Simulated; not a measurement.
# C₂H₆AlGeN: one molecule under many settings

How do the results and run time of C₂H₆AlGeN respond when the settings are drawn wide?

Method: the settings change from run to run; program: unnamed code, Gaussian basis.

### 1 The molecule

The structure was relaxed beforehand with PBE0-D4 in a triple-zeta def2 set.

SMILES `[CH3][GeH2][AlH][C]#N`, 11 atoms, charge 0, spin multiplicity 1.

Atoms are counted from 1 here; the program's logs count them from 0.

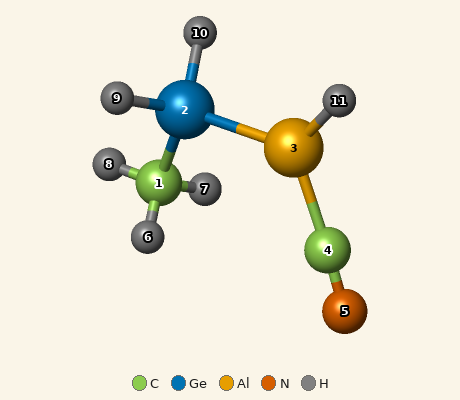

The geometry (carbon green, germanium blue, aluminium amber, nitrogen orange, hydrogen grey); atoms are numbered from 1 in the order of the file.

### 2 RPA/STO-3G

Set apart from the defaults: atoms shaken by 0.03 Å, correlated electrons set to all, high accuracy.

in.yaml reads:

```yaml
crystal:
  periodic: [false, false, false]
  atoms:
    - {symbol: C, position_ang: [-1.084525, 0.061550, -1.390154]}
    - {symbol: Ge, position_ang: [0.000126, -1.156650, -0.252070]}
    - {symbol: Al, position_ang: [1.037692, -0.054371, 1.632967]}
    - {symbol: C, position_ang: [1.013476, 1.901466, 1.580307]}
    - {symbol: N, position_ang: [0.968743, 3.102035, 1.472842]}
    - {symbol: H, position_ang: [-0.457080, 0.836911, -1.820947]}
    - {symbol: H, position_ang: [-1.886124, 0.542039, -0.843649]}
    - {symbol: H, position_ang: [-1.506586, -0.460730, -2.272428]}
    - {symbol: H, position_ang: [1.085755, -1.830218, -1.183968]}
    - {symbol: H, position_ang: [-0.900843, -2.277044, 0.259741]}
    - {symbol: H, position_ang: [1.821842, -0.697685, 2.849256]}
basis:
  gaussian: {orbitals: STO-3G}
hamiltonian: {xc: {name: HF}}
correlation: {method: rpa, electrons: all}
accuracy: high
```

Command:

```console
$ dft run in.yaml --threads 4 --pin off --events-out ev --progress --plain --max-ram 10444MiB
```

What it wrote:

```text
Functional definition: HF
  name "HF"
  cite "Fock, Z. Phys. 61, 126 (1930) doi:10.1007/BF01340294"
  parent pbe
  exchange = exact_x
  correlation = 0
881 factors; integrals over basis functions are off by at most 3.3e-8 eV
mean field evaluation 1: about -65925.2804 eV, gradient 3.5e1 eV
mean field evaluation 2: about -65925.3385 eV, gradient 3.5e1 eV
mean field evaluation 4: about -65929.2017 eV, gradient 2.8e0 eV
mean field evaluation 8: about -65929.2487 eV, gradient 8.2e-2 eV
mean field -65929.24883141 eV, -2422.8552061044 hartree, gradient 1.0e-8 eV, S^2 0.000000; 0 other end points of the search recorded, 0 dependent functions left out; unrestricted orbitals would lower it
mean field evaluation 16: about -65929.1998 eV, gradient 4.4e0 eV
reference -65929.24883141 eV, -2422.8552061044 hartree; 35, 35 occupied and 13, 13 virtual orbitals, 881 factors
Total energy: -65937.97422505 eV, -2423.1758584064 hartree
```

Wall time 0.5 s (4 threads of Intel Xeon Platinum 8375C at 2.90GHz, shared host).

### 3 PBEsol/def2-SVP

This run has density fitting with cc-pVTZ-jkfit, high accuracy.

in.yaml reads:

```yaml
crystal:
  periodic: [false, false, false]
  atoms:
    - {symbol: C, position_ang: [-1.076839, 0.055393, -1.409223]}
    - {symbol: Ge, position_ang: [-0.020091, -1.161738, -0.293950]}
    - {symbol: Al, position_ang: [1.069725, -0.021431, 1.606041]}
    - {symbol: C, position_ang: [1.011413, 1.922943, 1.575700]}
    - {symbol: N, position_ang: [0.942126, 3.072966, 1.496961]}
    - {symbol: H, position_ang: [-0.447974, 0.861403, -1.787785]}
    - {symbol: H, position_ang: [-1.887472, 0.494145, -0.827101]}
    - {symbol: H, position_ang: [-1.502673, -0.488336, -2.252989]}
    - {symbol: H, position_ang: [1.072774, -1.832592, -1.156579]}
    - {symbol: H, position_ang: [-0.916111, -2.306371, 0.227070]}
    - {symbol: H, position_ang: [1.820624, -0.653382, 2.842455]}
basis:
  gaussian: {orbitals: def2-SVP, fitting: {mean_field: cc-pVTZ-jkfit}}
hamiltonian: {xc: {name: PBEsol}}
accuracy: high
output: {forces: true}
```

The command is unchanged.

What it wrote:

```text
Functional definition: PBEsol
  name "PBEsol"
  cite "Perdew et al., Phys. Rev. Lett. 100, 136406 (2008) doi:10.1103/PhysRevLett.100.136406"
  cite "Perdew, Burke & Ernzerhof, Phys. Rev. Lett. 77, 3865 (1996) doi:10.1103/PhysRevLett.77.3865"
  parent pbesol
  exchange = pbesol_x
  correlation = pbesol_c
745 factors; integrals over basis functions are off by at most 2.0e-1 eV
mean field evaluation 1: about -66667.1049 eV, gradient 6.8e1 eV
mean field evaluation 2: about -66578.8187 eV, gradient 1.6e2 eV
mean field evaluation 4: about -66677.2775 eV, gradient 1.6e1 eV
mean field evaluation 8: about -66678.2986 eV, gradient 2.6e-1 eV
mean field evaluation 16: about -66678.2926 eV, gradient 2.6e-5 eV
mean field -66678.29264368 eV, -2450.3820584853 hartree, gradient 3.7e-8 eV, S^2 0.000000; 0 other end points of the search recorded, 0 dependent functions left out
the calculation of the forces begins
reference -66678.29264770 eV, -2450.3820586330 hartree; 35, 35 occupied and 87, 87 virtual orbitals, 745 factors
Total energy: -66678.29264770 eV, -2450.3820586330 hartree
Atom 0 at    -1.076839     0.055393    -1.409223 Å, force     0.312474    -0.367833     0.326006 eV/Å
Atom 1 at    -0.020091    -1.161738    -0.293950 Å, force     0.021453     0.222174     0.120863 eV/Å
Atom 2 at     1.069725    -0.021431     1.606041 Å, force    -0.138037    -0.027572    -0.236661 eV/Å
Atom 3 at     1.011413     1.922943     1.575700 Å, force     0.140881    -2.407326     0.157136 eV/Å
Atom 4 at     0.942126     3.072966     1.496961 Å, force    -0.145531     2.528701    -0.159897 eV/Å
Atom 5 at    -0.447974     0.861403    -1.787785 Å, force     0.382692     0.467569    -0.212049 eV/Å
Atom 6 at    -1.887472     0.494145    -0.827101 Å, force    -0.468874     0.248399     0.353444 eV/Å
Atom 7 at    -1.502673    -0.488336    -2.252989 Å, force    -0.244868    -0.332096    -0.492895 eV/Å
Atom 8 at     1.072774    -1.832592    -1.156579 Å, force     0.119753    -0.085982    -0.103147 eV/Å
Atom 9 at    -0.916111    -2.306371     0.227070 Å, force    -0.100420    -0.138766     0.050180 eV/Å
Atom 10 at     1.820624    -0.653382     2.842455 Å, force     0.120477    -0.107271     0.197020 eV/Å
Dipole moment:    -0.114846    -0.580843    -0.155165 e Å
```

Run time: 1.8 s. Hardware: 4 threads of Intel Xeon Platinum 8375C at 2.90GHz, shared host.

Largest force 2.538 eV/Å, dipole 2.94 D.

### 4 PBE/x2c-TZVPPall

This run has multiplicity 3, density fitting with def2-universal-jkfit.

in.yaml: that of step 3 with these lines changed.

```diff
@@ -15,5 +15,5 @@
 basis:
-  gaussian: {orbitals: def2-SVP, fitting: {mean_field: cc-pVTZ-jkfit}}
-hamiltonian: {xc: {name: PBEsol}}
-accuracy: high
+  gaussian: {orbitals: x2c-TZVPPall, fitting: {mean_field: def2-universal-jkfit}}
+magnetization: {spin_polarized: true, initial_magnetization: 2}
+hamiltonian: {xc: {name: PBE}}
 output: {forces: true}
```

Launched as before.

What it wrote:

```text
Functional definition: PBE
  name "PBE"
  cite "Perdew, Burke & Ernzerhof, Phys. Rev. Lett. 77, 3865 (1996) doi:10.1103/PhysRevLett.77.3865"
  parent pbe
  parameter kappa = 0.804
  parameter beta = 0.06672455060314922
  exchange = pbe_x(kappa = kappa, mu = beta*pi^2/3)
  correlation = pbe_c(beta = beta)
729 factors; integrals over basis functions are off by at most 1.1e0 eV
mean field evaluation 1: about -67340.9898 eV, gradient 6.9e1 eV
mean field evaluation 2: about -67001.8999 eV, gradient 1.7e2 eV
mean field evaluation 4: about -67364.2852 eV, gradient 1.1e1 eV
mean field evaluation 8: about -67365.6073 eV, gradient 1.1e0 eV
mean field evaluation 16: about -67365.6116 eV, gradient 3.1e-3 eV
mean field evaluation 32: about -67362.1556 eV, gradient 5.0e0 eV
mean field -67365.61162597 eV, -2475.6405652028 hartree, gradient 5.9e-5 eV, S^2 2.004483; 4 other end points of the search recorded, 0 dependent functions left out
the calculation of the forces begins
reference -67365.61167897 eV, -2475.6405671504 hartree; 36, 34 occupied and 231, 233 virtual orbitals, 729 factors
Total energy: -67365.61167897 eV, -2475.6405671504 hartree
Relativity: scalar
Atom 0 at    -1.076839     0.055393    -1.409223 Å, force     0.167272     0.590646     0.464542 eV/Å
Atom 1 at    -0.020091    -1.161738    -0.293950 Å, force    -0.684121    -0.712018    -1.203659 eV/Å
Atom 2 at     1.069725    -0.021431     1.606041 Å, force     0.420920     1.391551     0.908635 eV/Å
Atom 3 at     1.011413     1.922943     1.575700 Å, force    -0.137331    -2.672283    -0.346108 eV/Å
Atom 4 at     0.942126     3.072966     1.496961 Å, force    -0.078633     2.329360    -0.049840 eV/Å
Atom 5 at    -0.447974     0.861403    -1.787785 Å, force     0.115006     0.125648    -0.077407 eV/Å
Atom 6 at    -1.887472     0.494145    -0.827101 Å, force    -0.132545     0.054264     0.110682 eV/Å
Atom 7 at    -1.502673    -0.488336    -2.252989 Å, force     0.027745    -0.424613    -0.142883 eV/Å
Atom 8 at     1.072774    -1.832592    -1.156579 Å, force     0.294979    -0.020964     0.000302 eV/Å
Atom 9 at    -0.916111    -2.306371     0.227070 Å, force    -0.017645    -0.066707     0.320862 eV/Å
Atom 10 at     1.820624    -0.653382     2.842455 Å, force     0.024355    -0.594883     0.014873 eV/Å
Dipole moment:    -0.402132    -0.975096    -0.655176 e Å
```

Wall time 6.5 s (4 threads of Intel Xeon Platinum 8375C at 2.90GHz, shared host); peak memory 0.61 GiB.

Largest force 2.698 eV/Å, dipole 5.96 D, ⟨S²⟩ 2.004.

### 5 PBE/STO-3G

Set apart from the defaults: D3(BJ) with three-body dispersion.

in.yaml: that of step 4 with these lines changed.

```diff
@@ -15,5 +15,4 @@
 basis:
-  gaussian: {orbitals: x2c-TZVPPall, fitting: {mean_field: def2-universal-jkfit}}
-magnetization: {spin_polarized: true, initial_magnetization: 2}
-hamiltonian: {xc: {name: PBE}}
+  gaussian: {orbitals: STO-3G}
+hamiltonian: {xc: {name: PBE}, dispersion: d3bjatm}
 output: {forces: true}
```

The command is unchanged.

What it wrote:

```text
Functional definition: PBE
  name "PBE"
  cite "Perdew, Burke & Ernzerhof, Phys. Rev. Lett. 77, 3865 (1996) doi:10.1103/PhysRevLett.77.3865"
  parent pbe
  parameter kappa = 0.804
  parameter beta = 0.06672455060314922
  exchange = pbe_x(kappa = kappa, mu = beta*pi^2/3)
  correlation = pbe_c(beta = beta)
561 factors; integrals over basis functions are off by at most 5.4e-5 eV
mean field evaluation 1: about -65372.4702 eV, gradient 5.6e2 eV
mean field evaluation 2: about -65072.2800 eV, gradient 1.2e2 eV
mean field evaluation 4: about -65093.0708 eV, gradient 1.6e2 eV
mean field evaluation 8: about -65980.4178 eV, gradient 1.7e1 eV
mean field evaluation 16: about -65981.9312 eV, gradient 1.2e-5 eV
mean field -65981.93119074 eV, -2424.7912471004 hartree, gradient 1.2e-5 eV, S^2 0.000000; 0 other end points of the search recorded, 0 dependent functions left out
the calculation of the forces begins
reference -65981.93121450 eV, -2424.7912479734 hartree; 35, 35 occupied and 13, 13 virtual orbitals, 561 factors
Total energy: -65982.15867651 eV, -2424.7996070484 hartree
Atom 0 at    -1.076839     0.055393    -1.409223 Å, force     1.301752    -1.597352     1.344046 eV/Å
Atom 1 at    -0.020091    -1.161738    -0.293950 Å, force     0.519335    -0.762948     0.408167 eV/Å
Atom 2 at     1.069725    -0.021431     1.606041 Å, force    -0.250328    -0.439918    -0.449917 eV/Å
Atom 3 at     1.011413     1.922943     1.575700 Å, force     0.419438    -8.268636     0.435856 eV/Å
Atom 4 at     0.942126     3.072966     1.496961 Å, force    -0.418078     7.432621    -0.458295 eV/Å
Atom 5 at    -0.447974     0.861403    -1.787785 Å, force     0.194772     0.398165    -0.243183 eV/Å
Atom 6 at    -1.887472     0.494145    -0.827101 Å, force    -0.408642     0.241889     0.162746 eV/Å
Atom 7 at    -1.502673    -0.488336    -2.252989 Å, force    -0.262534    -0.109863    -0.441037 eV/Å
Atom 8 at     1.072774    -1.832592    -1.156579 Å, force    -1.782363     0.967073     1.207787 eV/Å
Atom 9 at    -0.916111    -2.306371     0.227070 Å, force     1.319715     1.695422    -0.926671 eV/Å
Atom 10 at     1.820624    -0.653382     2.842455 Å, force    -0.633066     0.443546    -1.039501 eV/Å
Dipole moment:     0.014440    -0.708160     0.014674 e Å
```

Run time: 0.75 s. Hardware: 4 threads of Intel Xeon Platinum 8375C at 2.90GHz, shared host.

Largest force 8.291 eV/Å, dipole 3.40 D.

### 6 B97M-V/def2-mTZVPP

Set apart from the defaults: atoms shaken by 0.03 Å.

in.yaml reads:

```yaml
crystal:
  periodic: [false, false, false]
  atoms:
    - {symbol: C, position_ang: [-1.048645, 0.072919, -1.444604]}
    - {symbol: Ge, position_ang: [0.009767, -1.172602, -0.313595]}
    - {symbol: Al, position_ang: [1.073979, 0.018982, 1.591684]}
    - {symbol: C, position_ang: [1.051419, 1.954525, 1.586924]}
    - {symbol: N, position_ang: [0.903077, 3.091183, 1.480186]}
    - {symbol: H, position_ang: [-0.467470, 0.875598, -1.758123]}
    - {symbol: H, position_ang: [-1.861818, 0.478966, -0.849835]}
    - {symbol: H, position_ang: [-1.491364, -0.373980, -2.222736]}
    - {symbol: H, position_ang: [1.060105, -1.788808, -1.174230]}
    - {symbol: H, position_ang: [-0.974827, -2.336824, 0.257334]}
    - {symbol: H, position_ang: [1.826542, -0.643634, 2.789000]}
basis:
  gaussian: {orbitals: def2-mTZVPP}
hamiltonian: {xc: {name: B97M-V}}
```

The command is unchanged.

What it wrote:

```text
Functional definition: B97M-V
  name "B97M-V"
  cite "Mardirossian & Head-Gordon, J. Chem. Phys. 142, 074111 (2015) doi:10.1063/1.4907719"
  cite "Becke, J. Chem. Phys. 107, 8554 (1997) doi:10.1063/1.475007"
  cite "Vydrov & Van Voorhis, J. Chem. Phys. 133, 244103 (2010) doi:10.1063/1.3521275"
  # Of w^i u^j: cxij and so on, Table III.
  parameter cx00 = 1.000
  parameter cx01 = 1.308
  parameter cx02 = 1.901
  parameter cx10 = 0.416
  parameter cx11 = 3.070
  parameter css00 = 1.000
  parameter css02 = -1.855
  parameter css10 = -5.668
  parameter css32 = -20.497
  parameter css42 = -20.364
  parameter cos00 = 1.000
  parameter cos01 = 1.573
  parameter cos03 = -6.298
  parameter cos10 = 2.535
  parameter cos32 = -6.427
  parameter b = 6.0
  parameter c = 0.01
  gx(w, u) = cx00 + cx01*u + cx02*u^2 + (cx10 + cx11*u)*w
  gss(w, u) = css00 + css02*u^2 + css10*w + (css32*w^3 + css42*w^4)*u^2
  gos(w, u) = cos00 + cos01*u + cos03*u^3 + cos10*w + cos32*w^3*u^2
  exchange = spin_sum(e_x_unif_s*gx(b97_w, b97_u_x))
  correlation = spin_sum(e_c_pw_mod_same_spin*gss(b97_w, b97_u_same))
      + integral(e_c_pw_mod_opposite_spin*gos(b97_w_opposite, b97_u_opposite)) + vv10(b, c)
1444 factors; their error is unknown
mean field evaluation 1: about -66755.0228 eV, gradient 6.7e1 eV
mean field evaluation 2: about -66716.9574 eV, gradient 1.3e2 eV
mean field evaluation 4: about -66764.8324 eV, gradient 1.8e1 eV
mean field evaluation 8: about -66765.5386 eV, gradient 7.1e-2 eV
mean field evaluation 16: about -66765.5022 eV, gradient 5.1e-5 eV
mean field -66765.50223249 eV, -2453.5869517612 hartree, gradient 1.5e-5 eV, S^2 0.000000; 0 other end points of the search recorded, 0 dependent functions left out
reference -66765.50230149 eV, -2453.5869542969 hartree; 35, 35 occupied and 115, 115 virtual orbitals, 1444 factors
Total energy: -66765.50230149 eV, -2453.5869542969 hartree
```

Run time: 3.6 s. Hardware: 4 threads of Intel Xeon Platinum 8375C at 2.90GHz, shared host; peak memory 0.32 GiB.

### 7 PBE-QIDH/x2c-TZVPPall

Options: charge -1, multiplicity 2.

in.yaml reads:

```yaml
crystal:
  periodic: [false, false, false]
  atoms:
    - {symbol: C, position_ang: [-1.076839, 0.055393, -1.409223]}
    - {symbol: Ge, position_ang: [-0.020091, -1.161738, -0.293950]}
    - {symbol: Al, position_ang: [1.069725, -0.021431, 1.606041]}
    - {symbol: C, position_ang: [1.011413, 1.922943, 1.575700]}
    - {symbol: N, position_ang: [0.942126, 3.072966, 1.496961]}
    - {symbol: H, position_ang: [-0.447974, 0.861403, -1.787785]}
    - {symbol: H, position_ang: [-1.887472, 0.494145, -0.827101]}
    - {symbol: H, position_ang: [-1.502673, -0.488336, -2.252989]}
    - {symbol: H, position_ang: [1.072774, -1.832592, -1.156579]}
    - {symbol: H, position_ang: [-0.916111, -2.306371, 0.227070]}
    - {symbol: H, position_ang: [1.820624, -0.653382, 2.842455]}
basis:
  gaussian: {orbitals: x2c-TZVPPall}
total_charge: -1
magnetization: {spin_polarized: true, initial_magnetization: 1}
hamiltonian: {xc: {name: PBE-QIDH}}
```

The command is unchanged.

What it wrote:

```text
Functional definition: PBE-QIDH
  name "PBE-QIDH"
  cite "Brémond, Sancho-García, Pérez-Jiménez & Adamo, J. Chem. Phys. 141, 031101 (2014) doi:10.1063/1.4890314"
  cite "Perdew, Burke & Ernzerhof, Phys. Rev. Lett. 77, 3865 (1996) doi:10.1103/PhysRevLett.77.3865"
  parameter a = 3^(-1/3)
  parameter c = 1/3
  exchange = (1 - a)*pbe_x + a*exact_x
  correlation = (1 - c)*pbe_c + c*(mp2_os + mp2_ss)
1594 factors; integrals over basis functions are off by at most 1.2e-3 eV
mean field evaluation 1: about -67346.1904 eV, gradient 2.5e1 eV
mean field evaluation 2: about -67346.1929 eV, gradient 2.5e1 eV
mean field evaluation 4: about -67349.4352 eV, gradient 4.8e0 eV
mean field evaluation 8: about -67349.5804 eV, gradient 5.5e-1 eV
mean field evaluation 16: about -67349.5865 eV, gradient 7.6e-3 eV
mean field -67349.58650561 eV, -2475.0516528917 hartree, gradient 1.0e-5 eV, S^2 0.768513; 0 other end points of the search recorded, 0 dependent functions left out
17 core orbitals not correlated: weight in the atoms' cores, before any rotation towards them, 1.000 or more for the frozen orbitals, at most 0.000 for the correlated occupied ones
reference -67349.58652153 eV, -2475.0516534770 hartree; 19, 18 occupied and 231, 232 virtual orbitals, 1594 factors
second order -26.83507089 eV of doubles, -0.00000000 eV of singles
Total energy: -67358.53154516 eV, -2475.3803770322 hartree
Relativity: scalar
```

It took 9.5 s on 4 threads of Intel Xeon Platinum 8375C at 2.90GHz, shared host; peak memory 0.95 GiB.

⟨S²⟩ 0.769.

### 8 PBE/aug-cc-pVDZ

This run has atoms shaken by 0.08 Å, a point charge of -1.00 e beside it.

in.yaml reads:

```yaml
crystal:
  periodic: [false, false, false]
  atoms:
    - {symbol: C, position_ang: [-0.880624, 0.076541, -1.375581]}
    - {symbol: Ge, position_ang: [0.045449, -1.191306, -0.378863]}
    - {symbol: Al, position_ang: [1.163756, -0.024099, 1.568261]}
    - {symbol: C, position_ang: [0.940829, 1.902379, 1.594562]}
    - {symbol: N, position_ang: [0.941257, 3.244214, 1.431891]}
    - {symbol: H, position_ang: [-0.361931, 0.844025, -1.718602]}
    - {symbol: H, position_ang: [-1.867580, 0.358212, -0.704959]}
    - {symbol: H, position_ang: [-1.463535, -0.517754, -2.215276]}
    - {symbol: H, position_ang: [1.023057, -1.947926, -1.085039]}
    - {symbol: H, position_ang: [-0.900481, -2.294749, 0.047299]}
    - {symbol: H, position_ang: [1.877751, -0.665335, 2.818072]}
basis:
  gaussian: {orbitals: aug-cc-pVDZ, point_charges: [{charge: -1.00, position_ang: [4.555, 0.270, -0.836]}]}
hamiltonian: {xc: {name: PBE}}
output: {forces: true}
```

Same command.

What it wrote:

```text
Functional definition: PBE
  name "PBE"
  cite "Perdew, Burke & Ernzerhof, Phys. Rev. Lett. 77, 3865 (1996) doi:10.1103/PhysRevLett.77.3865"
  parent pbe
  parameter kappa = 0.804
  parameter beta = 0.06672455060314922
  exchange = pbe_x(kappa = kappa, mu = beta*pi^2/3)
  correlation = pbe_c(beta = beta)
1839 factors; their error is unknown
mean field evaluation 1: about -66743.7439 eV, gradient 7.3e1 eV
mean field evaluation 2: about -66692.6806 eV, gradient 1.4e2 eV
mean field evaluation 4: about -66756.8575 eV, gradient 1.4e1 eV
mean field evaluation 8: about -66757.5003 eV, gradient 4.4e-1 eV
mean field evaluation 16: about -66757.4386 eV, gradient 6.0e-4 eV
mean field -66757.43862556 eV, -2453.2906196721 hartree, gradient 5.0e-5 eV, S^2 0.000000; 0 other end points of the search recorded, 0 dependent functions left out
the calculation of the forces begins
reference -66757.43873058 eV, -2453.2906235316 hartree; 35, 35 occupied and 151, 151 virtual orbitals, 1839 factors
Total energy: -66757.43873058 eV, -2453.2906235316 hartree
Atom 0 at    -0.880624     0.076541    -1.375581 Å, force    -7.479856    -3.896576     0.775361 eV/Å
Atom 1 at     0.045449    -1.191306    -0.378863 Å, force     0.285419     0.502678     2.677475 eV/Å
Atom 2 at     1.163756    -0.024099     1.568261 Å, force     0.213274    -0.710430    -0.709716 eV/Å
Atom 3 at     0.940829     1.902379     1.594562 Å, force     0.039742    11.328330    -1.278800 eV/Å
Atom 4 at     0.941257     3.244214     1.431891 Å, force    -0.150238   -10.724907     1.365116 eV/Å
Atom 5 at    -0.361931     0.844025    -1.718602 Å, force     2.472131     4.165524    -1.774785 eV/Å
Atom 6 at    -1.867580     0.358212    -0.704959 Å, force     2.363535     0.010180    -1.313153 eV/Å
Atom 7 at    -1.463535    -0.517754    -2.215276 Å, force     1.238448     1.135939     0.862107 eV/Å
Atom 8 at     1.023057    -1.947926    -1.085039 Å, force     1.974115    -1.232667    -1.500573 eV/Å
Atom 9 at    -0.900481    -2.294749     0.047299 Å, force    -0.736464    -0.441037     0.403892 eV/Å
Atom 10 at     1.877751    -0.665335     2.818072 Å, force     0.089681    -0.056176     0.311730 eV/Å
Dipole moment:     0.332922    -0.674254    -0.309274 e Å
```

It took 2.5 s on 4 threads of Intel Xeon Platinum 8375C at 2.90GHz, shared host; peak memory 0.33 GiB.

Largest force 11.400 eV/Å, dipole 3.91 D.

(Part 1 of 2 ends here.)
